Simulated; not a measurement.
# Infrared and Raman spectrum of WN₂ from first principles

WN₂ (space group P6̄m2, No. 187), a = 2.874 Å and c = 3.869 Å. Zone-centre modes computed with LDA by linear response (a plane-wave cutoff of 980 eV and 9 × 9 × 6 k-points). Each line is drawn with a width of 8 cm⁻¹, chosen for the plot; the lines are those of transverse modes, and the longitudinal ones of polar modes lie higher.

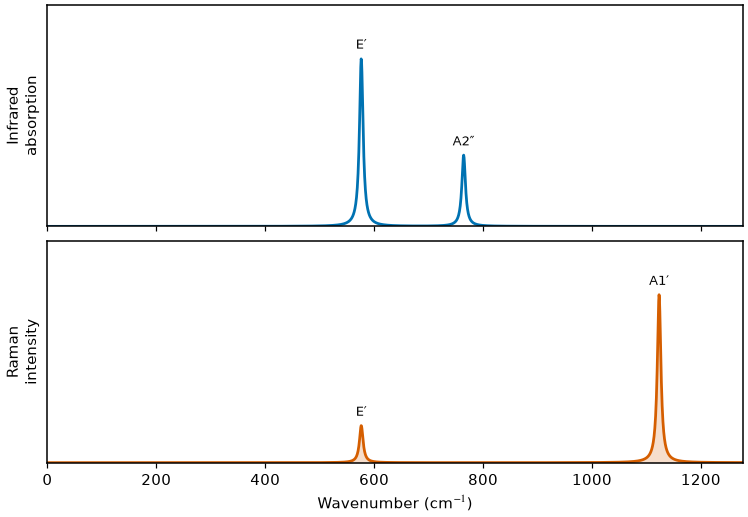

The primitive cell has three atoms, so there are 6 optical modes at the zone centre; they fall on four frequencies. In the infrared spectrum the E′ mode at 576.4 cm⁻¹ stands out. The strongest Raman line is the A1′ one at 1123.3 cm⁻¹. The crystal lacks a centre of inversion, which lets a mode appear in both spectra: 576 cm⁻¹. The mode at 650 cm⁻¹ has next to no strength in either spectrum.

The structure is taken as given: this run doesn't tell whether it is the form that the compound takes at room conditions.

The run (DFPT phonons and Raman tensors, LDA, WN2, 3 atoms, k-mesh 9×9×6, cutoff 979.6 eV) took 2.3 min on 8 threads of Arm Neoverse V1, shared host.
